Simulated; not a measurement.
Single-point calculation, with input and output: HfS₂

The run: single-point calculation of HfS₂ (6 atoms in the cell). Method and program: DFT LDA+D3(BJ), scalar-relativistic, plane waves, PAW, PAW set soft_1, no spin polarisation.

The structure derives from a Materials Project entry. Figures and captions count atoms from 1; the log counts them from 0 in places.

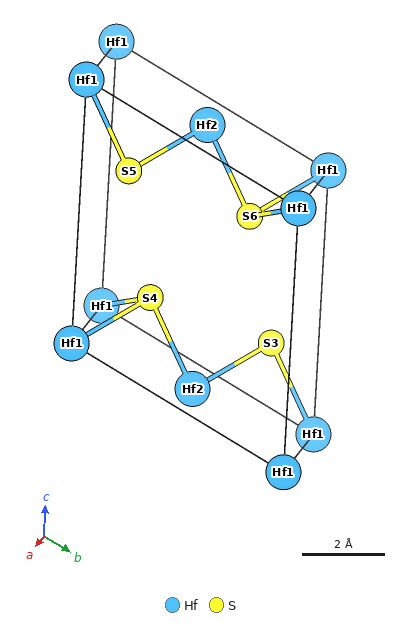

Fig. 1: The input geometry (ball-and-stick view of the cell of the calculation, seen slightly off an axis; atoms are numbered from 1 in the order of the input). An atom can appear more than once, as a periodic image.

Input file:
```yaml
crystal:
  lattice:
    - [-3.5067894624, 0.0, 0.0]
    - [0.0, 6.0739375204, 0.0]
    - [1.7533947312, -3.0369687602, -5.4360740983]
  atoms:
    - { symbol: Hf, position: [0.0, 0.0, 0.0] }
    - { symbol: Hf, position: [0.5, 0.5, 0.0] }
    - { symbol: S, position: [0.134059479, 0.8007261457, 0.268118958] }
    - { symbol: S, position: [0.634059479, 0.3007261457, 0.268118958] }
    - { symbol: S, position: [0.865940521, 0.1992738543, 0.731881042] }
    - { symbol: S, position: [0.365940521, 0.6992738543, 0.731881042] }
basis:
  ecutwfc: 420
kpoints:
  mp_grid: { grid: [10, 10, 10] }
hamiltonian:
  xc: lda
  pseudopotentials: { kind: paw, paw: { folder: soft_1 } }
  dispersion: d3bj
scf:
  occupations: { method: gaussian, width: 0.03 }
output:
  forces: true
  stress: true
  eigenvalues: true
  write_density: true
  write_potential: true
  elf: true
  volumetric_format: npy
```

Command:
```bash
dft run input.yaml --threads 2 --pin off --max-ram 4096MiB --backend cpu --events-out ev --progress --plain --runs-dir out
```

The program's output:
```
Warning: [file] the record states the generating functional pbe (its physics header spells it `PBE`), which answers neither for hamiltonian.xc's functional nor for the lda family's — results may be inconsistent (PPs are generated against a specific XC)
Warning: [file] the record states the generating functional pbe (its physics header spells it `PBE`), which answers neither for hamiltonian.xc's functional nor for the lda family's — results may be inconsistent (PPs are generated against a specific XC)
Warning: the engine holds no damping parameters fitted to this dispersion correction and functional, so the run takes those fitted to pbe (hamiltonian.dispersion, under Limitations)
Engine: dft, aarch64-unknown-linux-gnu
Pseudopotentials: kind: paw
Pseudopotential: Hf, paw, valence charge 26, recommended cutoff 420 eV (normal), [file]
Pseudopotential: S, paw, valence charge 6, recommended cutoff 420 eV (normal), [file]
Functional definition: SPW92
  exchange = slater_x
  correlation = pw_c
Crystal: 6 atoms, lattice volume = 115.788 Å³
Basis set: ecut = 420 eV, 2237 PW (Γ)
Bands: 46, of which v1, the nominal top of the filled ones, is band 38 counted from 1 (37 counted from 0)
Symmetry: 8 space group operations
Space group: P-3m1 (ITA 164), of the structure as read, at distance tolerance 4.9e-5 Å
k-points: 282 of 1000
Non-local potential: Hf, projectors of the file, l = 0: 3, l = 1: 2, l = 2: 2, l = 3: 3
Non-local potential: S, projectors of the file, l = 0: 2, l = 1: 2, l = 2: 1
PAW form: soft (Blöchl's): semilocal exchange-correlation on the pseudo side does not see the compensation charge
PAW frozen core: Hf, regenerated for the run's functional, and the local potential with it (the file was generated under x = pbe(κ = 0.804, μ = 0.2195149727645171), c = pbe(β = 0.06672455060314922))
PAW frozen core: S, regenerated for the run's functional, and the local potential with it (the file was generated under x = pbe(κ = 0.804, μ = 0.2195149727645171), c = pbe(β = 0.06672455060314922))
PAW one-centre angular grid: Hf, 590 points (default); XC on 64 Gauss nodes
PAW one-centre angular grid: S, 110 points (default); XC on 64 Gauss nodes
Initial density: superposition of atomic densities (chi_scale 0.1, normalization cell, long waves kept (reshape's long-wave potential 0.04 eV rms))
Initial wavefunctions: pseudopotential atomic-orbital guess
Functional: x = slater, c = lda
SCF iter   1: F=—  HF=-34449.410738 eV  |F-HF|=—  |Δ(HF+E_count)|=         —  Δρ=7.47e-2  dr2=2.15e1  ethr=3.10e-3  ⟨swp⟩=7.6  Hψ=53243  notcnv=0  defer=1
preconditioner: auto → Kerker (q_TF=auto, 2.543 Å⁻¹)  [metal: Δε(μ)=0.029 eV  Ē_g=12.533 eV  σ=0.030 eV  W_gap=0.49  n_scr=38 (ndim 8)  ℏωp=26.7 eV  f_vac=0.001  D(μ)=0.96/eV (n_scr^D=6)]
SCF iter   2: F=—  HF=-34446.322535 eV  |F-HF|=—  |Δ(HF+E_count)|=    3.09e0  Δρ=3.44e-2  dr2=5.21e0  ethr=3.10e-3  ⟨swp⟩=3.0  Hψ=26924  notcnv=0  defer=575
preconditioner: auto → Resta (q_TF=auto, 2.543 Å⁻¹)  ε∞=6.0  [insulator: Δε(μ)=0.083 eV  Ē_g=11.952 eV  σ=0.030 eV  W_gap=0.61  n_scr=38 (ndim 8)  ℏωp=26.7 eV  f_vac=0.000  D(μ)=0.12/eV (n_scr^D=0)  ε∞_Penn≈6.0]
SCF iter   3: F=—  HF=-34445.159763 eV  |F-HF|=—  |Δ(HF+E_count)|=    1.16e0  Δρ=1.46e-2  dr2=6.89e-1  ethr=3.10e-3  ⟨swp⟩=3.0  Hψ=23825  notcnv=0  defer=575
SCF iter   4: F=—  HF=-34444.891545 eV  |F-HF|=—  |Δ(HF+E_count)|=   2.68e-1  Δρ=7.74e-3  dr2=1.13e-1  ethr=9.07e-4  ⟨swp⟩=3.0  Hψ=28271  notcnv=0  defer=645
SCF iter   5: F=—  HF=-34444.868560 eV  |F-HF|=—  |Δ(HF+E_count)|=   2.30e-2  Δρ=2.74e-3  dr2=1.02e-2  ethr=1.48e-4  ⟨swp⟩=2.2  Hψ=21821  notcnv=0  defer=647
SCF iter   6: F=—  HF=-34444.865717 eV  |F-HF|=—  |Δ(HF+E_count)|=   2.84e-3  Δρ=5.86e-4  dr2=4.57e-4  ethr=1.34e-5  ⟨swp⟩=2.0  Hψ=20207  notcnv=0  defer=646
SCF iter   7: F=—  HF=-34444.866007 eV  |F-HF|=—  |Δ(HF+E_count)|=   2.90e-4  Δρ=1.63e-4  dr2=5.24e-5  ethr=6.02e-7  ⟨swp⟩=2.0  Hψ=23052  notcnv=0  defer=646
SCF iter   8: F=—  HF=-34444.865999 eV  |F-HF|=—  |Δ(HF+E_count)|=   8.49e-6  Δρ=4.24e-5  dr2=1.88e-6  ethr=6.89e-8  ⟨swp⟩=2.0  Hψ=20760  notcnv=0  defer=646
SCF iter   9: F=—  HF=-34444.865999 eV  |F-HF|=—  |Δ(HF+E_count)|=   6.51e-7  Δρ=1.26e-5  dr2=2.68e-7  ethr=2.47e-9  ⟨swp⟩=2.0  Hψ=23025  notcnv=0  defer=646
SCF iter  10: F=-34444.865999 eV  HF=-34444.865999 eV  |F-HF|=4.58e-10  |Δ(HF+E_count)|=   7.89e-9  Δρ=2.10e-6  dr2=6.56e-9  ethr=1.32e-10  ⟨swp⟩=18.6  Hψ=111834  notcnv=0
SCF 1 converged in 10 iterations: F = -34444.865999 eV  dr2 = 6.56e-9
  greatest PAW one-centre occupation: 0.998 electrons in one spin orbital (limit 2), on the Hf atom at site 1 (counted from 0), in its partial waves of l = 3
```

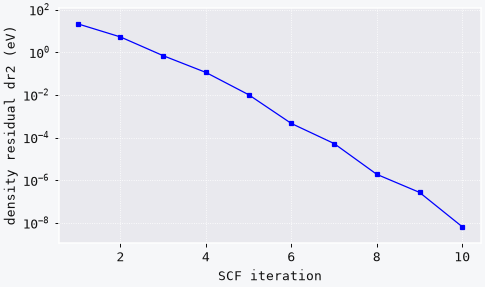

Fig. 2: Convergence of the self-consistent field: density residual dr2 against the SCF iteration. The residual falls at every step.

```
SCF converged after 10 iterations
Free energy (F): -34444.865999 eV
Harris-Foulkes:  -34444.865999 eV  (|F-HF|=4.58e-10)
Internal energy: -34444.865999 eV  (E = F + TS)
E sigma→0 (E₀):  -34444.865999 eV
Entropy (-TS):   -0.000000 eV (-0.000 meV/atom)
Fermi energy:    11.062071 eV
--- Per-component energies (eV) ---
  E_band       = -306.191171
  E_kinetic    = 1246.124720
  E_local      = -17632.877322  (includes V_loc(G=0)·N_el)
  E_nonlocal   = 292.942242
  E_hartree    = 8406.355643
  E_xc         = -884.696102
  E_vxc        = -845.764771  (∫ρ·V_xc dr)
  E_paw        = -17219.242130  (= ΣΔE_a)
  E_vpaw       = -179.322031  (= ΣTr[D̂ρ^β])
  E_aug_tail   = 0.000195  (compensation charges beyond the density's cutoff)
  E_ewald      = -8656.680169
  E_disp       = -2.320042  (pairwise vdW)
  E_core_change = 5.526967  (= ΣΔE_core)
  E_smearing   = -0.000000  (= −TS)
  E_closure    = 0.000000  (closes the sum)
  Σ components = -34444.865999   (vs F -34444.865999, Δ=0.00e0)
--- Forces (eV/Å), atoms counted from 1 ---
  atom   1  Hf     0.00000000     0.00000000     0.00000000
  atom   2  Hf     0.00000000     0.00000000     0.00000000
  atom   3  S      0.00000000     0.00007459    -0.00387684
  atom   4  S      0.00000000     0.00007459    -0.00387684
  atom   5  S      0.00000000    -0.00007459     0.00387684
  atom   6  S      0.00000000    -0.00007459     0.00387684
  max |Σ_I F_I| component: 2.24e-29 eV/Å
--- Stress (GPa, compression-positive) ---
       -0.019806       0.000000       0.000000
        0.000000      -0.047070      -0.000567
        0.000000      -0.000567       0.045114
  P = ⅓ Tr σ = -0.0073 GPa (-0.073 kbar)
--- Band table (eV; the first three rows and the last of 282) ---
  k-point 0: bands = ["-51.2766", "-51.2654", "-20.1473", "-20.0034", "-19.9434", "-19.9224", "-19.8570", "-19.8569", "-3.2217", "-1.7563", "-1.5034", "-1.4661", "-1.2534", "-1.2439", "-1.2392", "-1.2375", "-1.2375", "-1.2359", "-1.2227", "-1.2187", "-1.2187", "-1.2157", "-1.2147", "-1.2109", "-0.6159", "-0.5874", "4.8286", "4.9149", "6.3001", "7.5335", "7.5835", "7.5836", "7.8408", "9.6531", "9.8860", "10.5940", "10.5941", "10.9930", "11.1375", "12.3923", "12.3925", "12.8198", "14.7651", "15.0178", "15.6082", "15.6082"]
  k-point 1: bands = ["-51.2766", "-51.2654", "-20.1474", "-20.0035", "-19.9433", "-19.9224", "-19.8570", "-19.8569", "-3.1853", "-1.7440", "-1.5208", "-1.4678", "-1.2535", "-1.2439", "-1.2392", "-1.2375", "-1.2375", "-1.2359", "-1.2227", "-1.2187", "-1.2186", "-1.2157", "-1.2147", "-1.2109", "-0.6793", "-0.6072", "4.9414", "4.9596", "6.3291", "7.5617", "7.5933", "7.5933", "7.8552", "9.5969", "9.7012", "10.5574", "10.5574", "10.7004", "11.1953", "12.3818", "12.3820", "12.9346", "14.7700", "15.0102", "15.6911", "15.6911"]
  k-point 2: bands = ["-51.2766", "-51.2654", "-20.1474", "-20.0038", "-19.9432", "-19.9225", "-19.8570", "-19.8569", "-3.0789", "-1.7091", "-1.5838", "-1.4735", "-1.2536", "-1.2439", "-1.2392", "-1.2375", "-1.2375", "-1.2361", "-1.2228", "-1.2187", "-1.2186", "-1.2157", "-1.2146", "-1.2109", "-0.8324", "-0.6600", "5.0011", "5.3259", "6.4376", "7.6196", "7.6196", "7.6423", "7.8912", "9.2594", "9.4455", "10.0374", "10.4638", "10.4639", "11.2830", "12.3539", "12.3541", "13.1083", "14.7802", "14.9941", "15.9175", "15.9175"]
  k-point 281: bands = ["-51.2654", "-51.2654", "-20.1474", "-20.1473", "-19.9432", "-19.9430", "-19.9226", "-19.9225", "-1.7091", "-1.6578", "-1.4855", "-1.4735", "-1.2439", "-1.2439", "-1.2393", "-1.2392", "-1.2363", "-1.2360", "-1.2229", "-1.2228", "-1.2158", "-1.2158", "-1.2146", "-1.2146", "-0.7275", "-0.6600", "5.0011", "5.0542", "6.4376", "6.6678", "7.6423", "7.7605", "7.8911", "7.9294", "8.7109", "9.2439", "9.2595", "9.4454", "11.2831", "11.3242", "14.7801", "14.7893", "14.9805", "14.9941", "15.9601", "16.1931"]
```

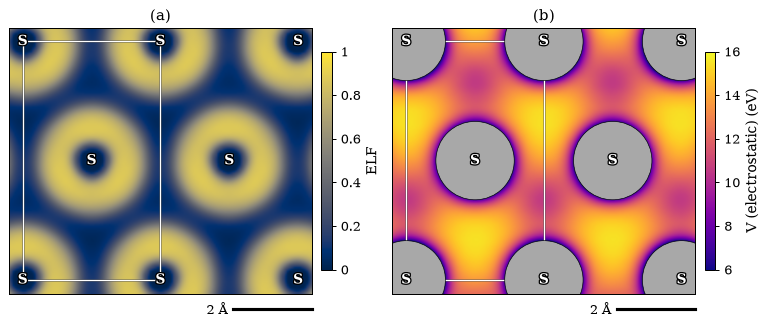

Fig. 3: (a) ELF; (b) electrostatic potential (local pseudopotential plus Hartree) felt by an electron on the (001) plane of the calculation cell. Grey discs, where drawn, cover atomic cores. Atoms in the plane: S. Outside the cores the potential energy rises away from the atoms and is highest about 2.0 Å from the nearest atoms; outside the discs it spans about 9 eV, and its zero is arbitrary. Core electrons are frozen (PAW), so the fields are smoothed inside the atomic spheres.

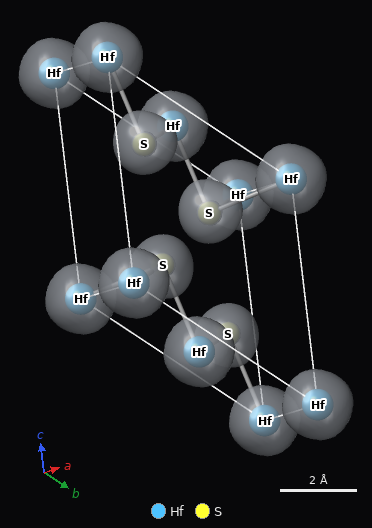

Fig. 4: Isosurface of the valence pseudo-density at 0.8 e/Å³ (grey), seen at an oblique angle. Sticks mark near contacts. The outline is the calculation cell. At this value the density breaks into separate islands; it holds about 70 % of the electrons treated as valence (semicore included). It is pinched off along the Hf–S (2.49 Å) contacts. On the grid the lowest density along these lines, outside the cores, is 0.49 e/Å³ (Hf–S, 2.49 Å).

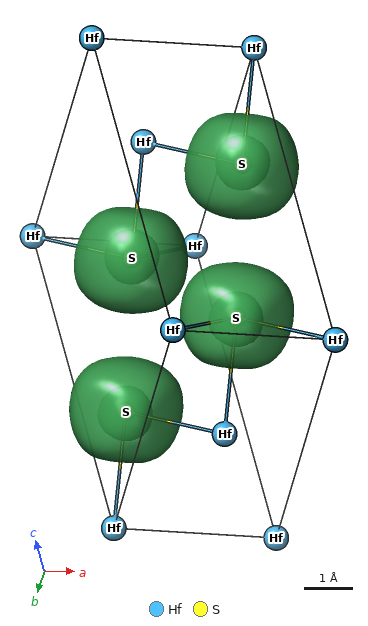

Fig. 5: Isosurface of the electron localisation function at 0.7 (green), seen at an oblique angle. Only the valence region is drawn (cores and ρ < 0.01 e/Å³ removed). Sticks mark near contacts. The outline is the calculation cell. Profiles from the grid: Hf–S (2.49 Å): the ELF is about 0.40 at the midpoint.

Results in brief:

```csv
quantity,value
outcome,converged
space group (tolerance 0.01 Å),P-3m1 (164)
electrons treated,76
free energy,−34444.8660 eV
Fermi energy,11.062 eV
gap on the k-point mesh,0.14 eV
pressure,−0.01 GPa
largest force (length of the vector),0.004 eV/Å
hardware,"2 threads of Arm Neoverse N1, 98 GiB of memory available, shared host"
wall time,2 min (CPU time 3.9 min)
peak memory,1.1 GiB
```

Notes:

Notes on the run: the PAW datasets were made with another functional; the dispersion correction has no parameters fitted for this combination and takes those fitted for PBE. Spin–orbit coupling is left out, which matters for Hf.
